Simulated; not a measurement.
# Al₂H₂ (triplet): the correlation ladder at distance Al1–Al2 = 2.019 Å, 6-31G, part 2 of 2

Gaussian basis; 6-31G, core rule «outside noble gas», up to 10 orbitals frozen. The steps go on from the part before.

## 10. CASSCF and MRCISD+Q, 4 electrons in 4 orbitals

Contents of in.yaml:

```yaml
crystal:
  periodic: [false, false, false]
  atoms:
    - {symbol: Al, position_ang: [0.000000, 0.000000, 1.009500]}
    - {symbol: Al, position_ang: [0.000000, 0.000000, -1.009500]}
    - {symbol: H, position_ang: [0.000000, 0.000000, 2.584043]}
    - {symbol: H, position_ang: [0.000000, 0.000000, -2.584043]}
basis:
  gaussian: {orbitals: 6-31G}
magnetization: {spin_polarized: false, initial_magnetization: 2}
correlation: {method: fic_mrcisd_q, electrons: outside_noble_gas, active_space: {window: {electrons: 4, orbitals: 4}}}
```

Run with:

```console
$ dft run in.yaml --threads 1 --pin off --events-out ev --progress --plain --max-ram 2393MiB
```

The log of the run:

```text
Functional definition: HF
  name "HF"
  cite "Fock, Z. Phys. 61, 126 (1930) doi:10.1007/BF01340294"
  parent pbe
  exchange = exact_x
  correlation = 0
340 factors; integrals over basis functions are off by at most 1.2e-4 eV
mean field evaluation 1: about -13192.0702 eV, gradient 8.3e0 eV
mean field evaluation 2: about -13192.0924 eV, gradient 8.3e0 eV
mean field evaluation 4: about -13192.6874 eV, gradient 4.2e-1 eV
mean field evaluation 8: about -13192.6897 eV, gradient 1.6e-4 eV
mean field -13192.68965949 eV, -484.8224026601 hartree, gradient 2.1e-6 eV, S^2 2.000000; 0 other end points of the search recorded, 0 dependent functions left out
reference -13192.68965949 eV, -484.8224026601 hartree; 15, 13 occupied and 15, 17 virtual orbitals, 340 factors
state -13193.13905822 eV, -484.8389177588 hartree
contracted CI cycle   1: correlation 0.00000000 eV, 0.0000000000 hartree, residual 7.22e0 eV
contracted CI cycle   2: correlation -1.54623472 eV, -0.0568230778 hartree, residual 1.50e0 eV
contracted CI cycle   3: correlation -1.62369839 eV, -0.0596698154 hartree, residual 5.41e-1 eV
contracted CI cycle   4: correlation -1.63277089 eV, -0.0600032234 hartree, residual 1.99e-1 eV
contracted CI cycle   5: correlation -1.63406396 eV, -0.0600507430 hartree, residual 8.98e-2 eV
contracted CI cycle   6: correlation -1.63429667 eV, -0.0600592947 hartree, residual 3.74e-2 eV
contracted CI cycle   7: correlation -1.63433650 eV, -0.0600607585 hartree, residual 1.52e-2 eV
contracted CI cycle   8: correlation -1.63434288 eV, -0.0600609930 hartree, residual 5.57e-3 eV
contracted CI cycle   9: correlation -1.63434368 eV, -0.0600610224 hartree, residual 2.11e-3 eV
contracted CI cycle  10: correlation -1.63434379 eV, -0.0600610266 hartree, residual 8.01e-4 eV
state -13193.13905822 eV, -484.8389177588 hartree; corrected -13194.88149969 eV, -484.9029513017 hartree
Total energy: -13194.88149969 eV, -484.9029513017 hartree
```

Run time: 1.3 s. Hardware: 1 thread of Arm Neoverse N1, shared host.

From the report: 10 determinants; active occupations 1.97, 1.00, 1.00, 0.03.

## 11. CASSCF and NEVPT2, 4 electrons in 4 orbitals

Edit in.yaml of step 10 so:

```diff
@@ -10,2 +10,2 @@
 magnetization: {spin_polarized: false, initial_magnetization: 2}
-correlation: {method: fic_mrcisd_q, electrons: outside_noble_gas, active_space: {window: {electrons: 4, orbitals: 4}}}
+correlation: {method: sc_nevpt2, electrons: outside_noble_gas, active_space: {window: {electrons: 4, orbitals: 4}}}
```

Same command.

The log of the run:

```text
Functional definition: HF
  name "HF"
  cite "Fock, Z. Phys. 61, 126 (1930) doi:10.1007/BF01340294"
  parent pbe
  exchange = exact_x
  correlation = 0
340 factors; integrals over basis functions are off by at most 1.2e-4 eV
mean field evaluation 1: about -13192.0702 eV, gradient 8.3e0 eV
mean field evaluation 2: about -13192.0924 eV, gradient 8.3e0 eV
mean field evaluation 4: about -13192.6874 eV, gradient 4.2e-1 eV
mean field evaluation 8: about -13192.6897 eV, gradient 1.6e-4 eV
mean field -13192.68965949 eV, -484.8224026601 hartree, gradient 2.1e-6 eV, S^2 2.000000; 0 other end points of the search recorded, 0 dependent functions left out
reference -13192.68965949 eV, -484.8224026601 hartree; 15, 13 occupied and 15, 17 virtual orbitals, 340 factors
state -13193.13905822 eV, -484.8389177588 hartree
state -13193.13905822 eV, -484.8389177588 hartree; corrected -13194.26183325 eV, -484.8801789799 hartree
Total energy: -13194.26183325 eV, -484.8801789799 hartree
```

Run time: 0.9 s. Hardware: 1 thread of Arm Neoverse N1, shared host.

From the report: 10 determinants; active occupations 1.97, 1.00, 1.00, 0.03.

## 12. CASSCF and MRCISD+Q, 8 electrons in 10 orbitals

Edit in.yaml of step 11 so:

```diff
@@ -10,2 +10,2 @@
 magnetization: {spin_polarized: false, initial_magnetization: 2}
-correlation: {method: sc_nevpt2, electrons: outside_noble_gas, active_space: {window: {electrons: 4, orbitals: 4}}}
+correlation: {method: fic_mrcisd_q, electrons: outside_noble_gas, active_space: {window: {electrons: 8, orbitals: 10}, shells: [{species: Al, l: s, shell: 3}, {species: Al, l: p, shell: 3}, {species: H, l: s, shell: 1}]}}
```

Launched as before.

The log of the run:

```text
Functional definition: HF
  name "HF"
  cite "Fock, Z. Phys. 61, 126 (1930) doi:10.1007/BF01340294"
  parent pbe
  exchange = exact_x
  correlation = 0
588 factors; integrals over basis functions are off by at most 6.0e-8 eV
mean field evaluation 1: about -13192.0688 eV, gradient 8.3e0 eV
mean field evaluation 2: about -13192.0921 eV, gradient 8.3e0 eV
mean field evaluation 4: about -13192.6873 eV, gradient 4.2e-1 eV
mean field evaluation 8: about -13192.6898 eV, gradient 1.7e-4 eV
mean field -13192.68981597 eV, -484.8224084104 hartree, gradient 2.2e-6 eV, S^2 2.000000; 0 other end points of the search recorded, 0 dependent functions left out
reference -13192.68981597 eV, -484.8224084104 hartree; 15, 13 occupied and 15, 17 virtual orbitals, 588 factors
state -13194.34807673 eV, -484.8833483694 hartree
contracted CI cycle   1: correlation 0.00000000 eV, 0.0000000000 hartree, residual 4.13e0 eV
contracted CI cycle   2: correlation -0.49558753 eV, -0.0182125057 hartree, residual 9.85e-1 eV
contracted CI cycle   3: correlation -0.52095843 eV, -0.0191448691 hartree, residual 2.36e-1 eV
contracted CI cycle   4: correlation -0.52227470 eV, -0.0191932411 hartree, residual 6.45e-2 eV
contracted CI cycle   5: correlation -0.52235051 eV, -0.0191960270 hartree, residual 1.62e-2 eV
contracted CI cycle   6: correlation -0.52235604 eV, -0.0191962304 hartree, residual 3.88e-3 eV
contracted CI cycle   7: correlation -0.52235636 eV, -0.0191962421 hartree, residual 9.61e-4 eV
state -13194.34807673 eV, -484.8833483694 hartree; corrected -13194.88060992 eV, -484.9029186033 hartree
Total energy: -13194.88060992 eV, -484.9029186033 hartree
Checks for a lower state left out: starts, orbital_swaps
```

It took 13 s on 1 thread of Arm Neoverse N1, shared host; peak memory 0.51 GiB.

From the report: 5,464 determinants; active occupations 1.97, 1.96, 1.96, 0.98, 0.98, 0.06, 0.03, 0.02, 0.02, 0.01.

## 13. CASSCF and NEVPT2, 8 electrons in 10 orbitals

Contents of in.yaml:

```yaml
crystal:
  periodic: [false, false, false]
  atoms:
    - {symbol: Al, position_ang: [0.000000, 0.000000, 1.009500]}
    - {symbol: Al, position_ang: [0.000000, 0.000000, -1.009500]}
    - {symbol: H, position_ang: [0.000000, 0.000000, 2.584043]}
    - {symbol: H, position_ang: [0.000000, 0.000000, -2.584043]}
basis:
  gaussian: {orbitals: 6-31G}
magnetization: {spin_polarized: false, initial_magnetization: 2}
correlation: {method: sc_nevpt2, electrons: outside_noble_gas, active_space: {window: {electrons: 8, orbitals: 10}, shells: [{species: Al, l: s, shell: 3}, {species: Al, l: p, shell: 3}, {species: H, l: s, shell: 1}]}}
```

Same command.

The log of the run:

```text
Functional definition: HF
  name "HF"
  cite "Fock, Z. Phys. 61, 126 (1930) doi:10.1007/BF01340294"
  parent pbe
  exchange = exact_x
  correlation = 0
588 factors; integrals over basis functions are off by at most 6.0e-8 eV
mean field evaluation 1: about -13192.0688 eV, gradient 8.3e0 eV
mean field evaluation 2: about -13192.0921 eV, gradient 8.3e0 eV
mean field evaluation 4: about -13192.6873 eV, gradient 4.2e-1 eV
mean field evaluation 8: about -13192.6898 eV, gradient 1.7e-4 eV
mean field -13192.68981597 eV, -484.8224084104 hartree, gradient 2.2e-6 eV, S^2 2.000000; 0 other end points of the search recorded, 0 dependent functions left out
reference -13192.68981597 eV, -484.8224084104 hartree; 15, 13 occupied and 15, 17 virtual orbitals, 588 factors
state -13194.34807673 eV, -484.8833483694 hartree
state -13194.34807673 eV, -484.8833483694 hartree; corrected -13194.70638325 eV, -484.8965158912 hartree
Total energy: -13194.70638325 eV, -484.8965158912 hartree
Checks for a lower state left out: starts, orbital_swaps
```

It took 8 s on 1 thread of Arm Neoverse N1, shared host.

From the report: 5,464 determinants; active occupations 1.97, 1.96, 1.96, 0.98, 0.98, 0.06, 0.03, 0.02, 0.02, 0.01.

## 14. Full CI

Edit in.yaml of step 13 so:

```diff
@@ -10,2 +10,2 @@
 magnetization: {spin_polarized: false, initial_magnetization: 2}
-correlation: {method: sc_nevpt2, electrons: outside_noble_gas, active_space: {window: {electrons: 8, orbitals: 10}, shells: [{species: Al, l: s, shell: 3}, {species: Al, l: p, shell: 3}, {species: H, l: s, shell: 1}]}}
+correlation: {method: fci, electrons: outside_noble_gas}
```

The command is unchanged.

The log of the run:

```text
Functional definition: HF
  name "HF"
  cite "Fock, Z. Phys. 61, 126 (1930) doi:10.1007/BF01340294"
  parent pbe
  exchange = exact_x
  correlation = 0
588 factors; integrals over basis functions are off by at most 6.0e-8 eV
mean field evaluation 1: about -13192.0688 eV, gradient 8.3e0 eV
mean field evaluation 2: about -13192.0921 eV, gradient 8.3e0 eV
mean field evaluation 4: about -13192.6873 eV, gradient 4.2e-1 eV
mean field evaluation 8: about -13192.6898 eV, gradient 1.7e-4 eV
mean field -13192.68981597 eV, -484.8224084104 hartree, gradient 2.2e-6 eV, S^2 2.000000; 0 other end points of the search recorded, 0 dependent functions left out
mean field evaluation 16: about -13192.7689 eV, gradient 3.5e-1 eV
10 core orbitals not correlated: weight in the atoms' cores, before any rotation towards them, 1.000 or more for the frozen orbitals, at most 0.000 for the correlated occupied ones
reference -13192.68981597 eV, -484.8224084104 hartree; 5, 3 occupied and 15, 17 virtual orbitals, 588 factors
state -13194.88631191 eV, -484.9031281476 hartree
Total energy: -13194.88631191 eV, -484.9031281476 hartree
```

Wall time 80 s (1 thread of Arm Neoverse N1, shared host); peak memory 0.37 GiB.

From the report: 2,920,256 determinants, symmetry B1g.

## 15. How many determinants matter

Natural occupations of the FCI state about the gap (report; correlated orbitals 1 to 10): 1.965, 1.953, 1.951, 0.980, 0.980, 0.058, 0.029, 0.024, 0.024, 0.008. The count of effectively unpaired electrons, Σ n²(2 − n)², is 2.04; a single determinant of this spin has 2.

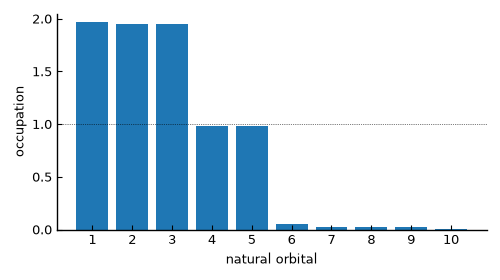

Natural occupations of the FCI state.

## 16. The ladder

The yardstick is full CI for this spin, exact in this basis with these frozen cores. Rows without a time come out of other runs: HF, MP2 and CCSD of CCSD(T), CCSDT of CCSDT(Q), CASSCF and MRCISD of the multireference runs. The times of RCCSD(T), UCCSD(T) include forces.

Differences are taken before rounding.

```tsv
method	energy from the lowest ROHF (meV)	from FCI (meV)	time
ROHF	0.0	+2196.7	
UHF	-83.8	+2112.8	
RMP2	-1500.5	+696.1	
UMP2	-1523.5	+673.2	
CISD	-2042.1	+154.5	1.8 s
RCCSD	-2132.7	+64.0	
UCCSD	-2134.2	+62.4	
RCCSD(T)	-2174.5	+22.1	1.5 s
UCCSD(T)	-2174.6	+22.1	1.5 s
BCCD(T)	-2174.7	+22.0	1.1 s
RCCSDT	-2193.0	+3.7	
UCCSDT	-2193.1	+3.6	
CISDTQ	-2192.6	+4.1	12 s
RCCSDT(Q)	-2195.6	+1.1	5 s
UCCSDT(Q)	-2195.6	+1.0	4.6 s
CASSCF pair	-449.4	+1747.3	
NEVPT2 pair	-1572.2	+624.5	0.9 s
MRCISD pair	-2083.7	+112.9	
MRCISD+Q pair	-2191.8	+4.8	1.3 s
CASSCF valence	-1658.4	+538.2	
NEVPT2 valence	-2016.7	+179.9	8 s
MRCISD valence	-2180.8	+15.9	
MRCISD+Q valence	-2191.0	+5.7	13 s
FCI	-2196.7	0	80 s
```

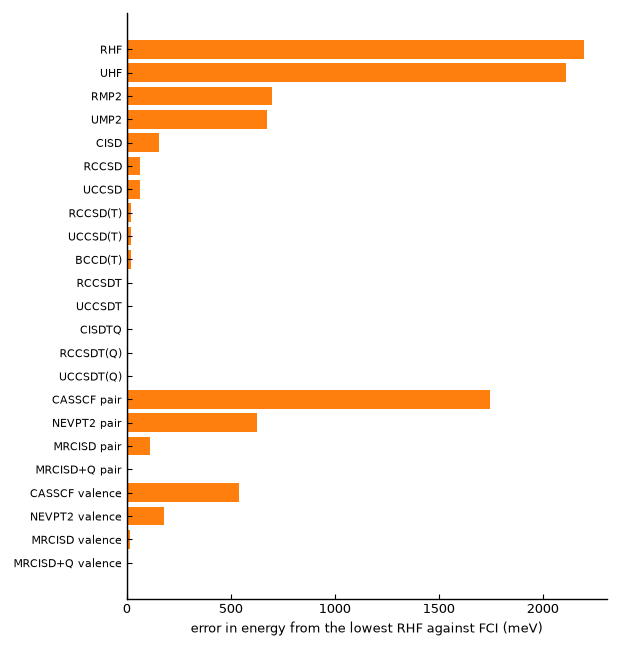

Error of each method against FCI.

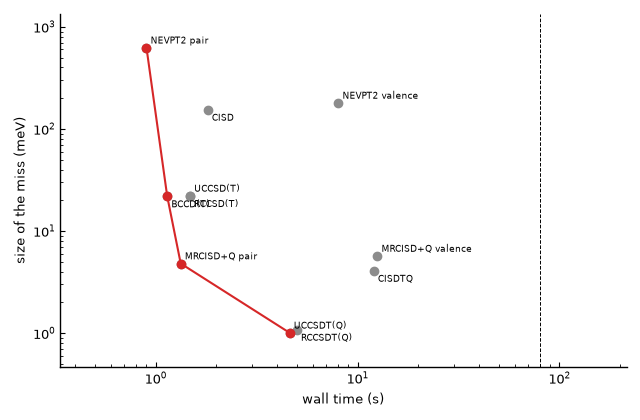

Miss against cost. Red marks the levels that no quicker level drawn beats (of those quicker than the yardstick), and the dashed line is the time of FCI. Times are from a shared host.

## 17. Outcome

The summary covers parts 1 to 2.

```
                         quantity                                                                                                                       value
          FCI from the ROHF energy                                                                                                                  -2.1967 eV
                    RMP2 from FCI                                                                                                                  +696.1 meV
                    UMP2 from FCI                                                                                                                  +673.2 meV
                   RCCSD from FCI                                                                                                                   +64.0 meV
                RCCSD(T) from FCI                                                                                                                   +22.1 meV
                UCCSD(T) from FCI                                                                                                                   +22.1 meV
               RCCSDT(Q) from FCI                                                                                                                    +1.1 meV
               UCCSDT(Q) from FCI                                                                                                                    +1.0 meV
             NEVPT2 pair from FCI                                                                                                                  +624.5 meV
           MRCISD+Q pair from FCI                                                                                                                    +4.8 meV
          NEVPT2 valence from FCI                                                                                                                  +179.9 meV
levels within 1 kcal/mol (43 meV)  RCCSD(T), UCCSD(T), BCCD(T), RCCSDT, UCCSDT, CISDTQ, RCCSDT(Q), UCCSDT(Q), MRCISD+Q pair, MRCISD valence, MRCISD+Q valence
                    T1 diagnostic                                                                                                                       0.022
   effectively unpaired electrons                                                                                                                        2.04
```

RCCSD(T) lands +22.1 meV from the yardstick (1.0 % of the correlation energy). One determinant dominates. Of the multireference levels listed MRCISD+Q pair comes nearest in total energy (+4.8 meV), which doesn't show that its space is the better one. These misses are within one basis, not against nature; the frozen cores of restricted and unrestricted runs differ, which can shift their rows.

Levels on UHF freeze UHF's core orbitals, full CI those of ROHF, so the U rows can settle a little off it for that reason alone.

With open shells the CI space here admits some triples and quadruples, so it is larger than plain CISD.

UCCSDT(Q) reaches 1.0 meV from the reference in 4.6 s, where FCI took 80 s; the quickest level in the cost chart, NEVPT2 pair, takes 0.9 s and misses by 624.5 meV.
